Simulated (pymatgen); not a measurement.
# X-ray and neutron powder patterns of MoGe₂

MoGe₂, tetragonal, space group I4/mmm (No. 139); a = 3.320 Å and c = 8.186 Å (computed by DFT). Both patterns were computed from this one structure by kinematic theory, for Cu Kα₁ radiation (1.5406 Å) and neutrons of 1.5402 Å (nuclear scattering alone). The axis Q = 4π sin θ/λ doesn’t depend on the wavelength, so lines of the same planes stand at the same place.

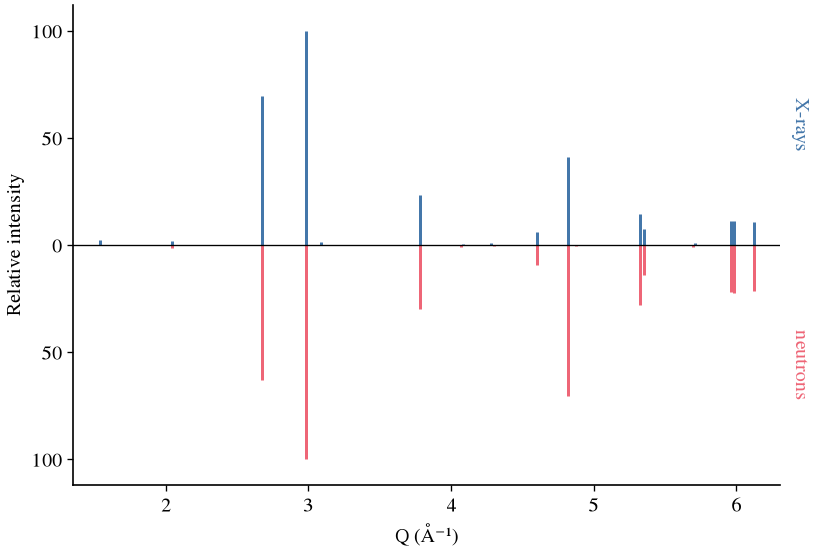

(103), at d = 2.108 Å, is the strongest line with both in the range shown. (213) goes from 41 % with X-rays to 71 % with neutrons. X-rays scatter from electrons, so Mo with 42 of them outweighs Ge with 32, and the atoms' scattering falls off towards high Q. Neutrons scatter from nuclei, without such a fall-off, and with scattering lengths that have nothing to do with the number of electrons: 6.7 fm for Mo and 8.2 fm for Ge. The X-ray pattern was computed with the atoms at rest, the neutron pattern with B factors of 1.1 to 1.3 Å². Both patterns are scaled to their strongest line in the range shown; lines under about 0.5 % are missing. The structure is taken as given: this run doesn't tell whether it is the form that the compound takes at room conditions.

What the underlying runs cost (pymatgen, Ge2Mo), all on 1 thread of Arm Neoverse V2, shared host:

| run | wall time |
| --- | --- |
| X-ray powder pattern | 1.3 s |
| neutron powder pattern | 1.3 s |
